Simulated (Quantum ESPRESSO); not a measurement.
# Ba₂CuHgO₄: crystal structure

Ba₂CuHgO₄ in the tetragonal space group P4/mmm, a = 3.902 Å and c = 9.675 Å. The picture shows the structure after relaxing cell and atoms with PBE with D3(BJ) dispersion in Quantum ESPRESSO.

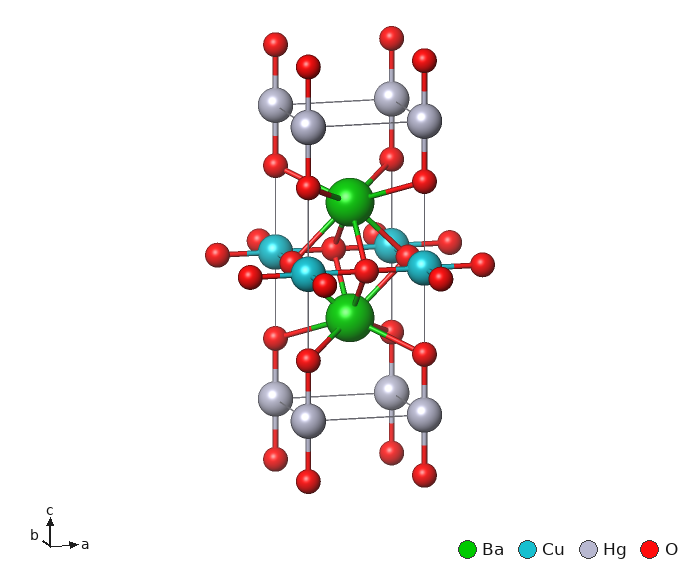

Atoms beyond the cell are drawn where they complete the neighbours of those inside.

Around each Ba lie eight O, four at 2.73 Å and four at 2.92 Å. Around each Cu lie four O, in a flat square, 1.95 Å away. Each Hg has two O neighbours, 1.99 Å away, in a straight line. Taken together, the bonds run through the whole crystal in three dimensions.

With 1 formula unit in a cell of 147.3 Å³ the density is 6.80 g/cm³.

Measured cost: 11 min on 4 MPI ranks of Arm Neoverse V1, shared host (Quantum ESPRESSO's pw.x, cell relaxation, PBE+D3(BJ), Ba2CuHgO4, 8 atoms, k-mesh 6×6×4, cutoff 612.3 eV).

[This study's Quantum ESPRESSO runs used version 7.5.]
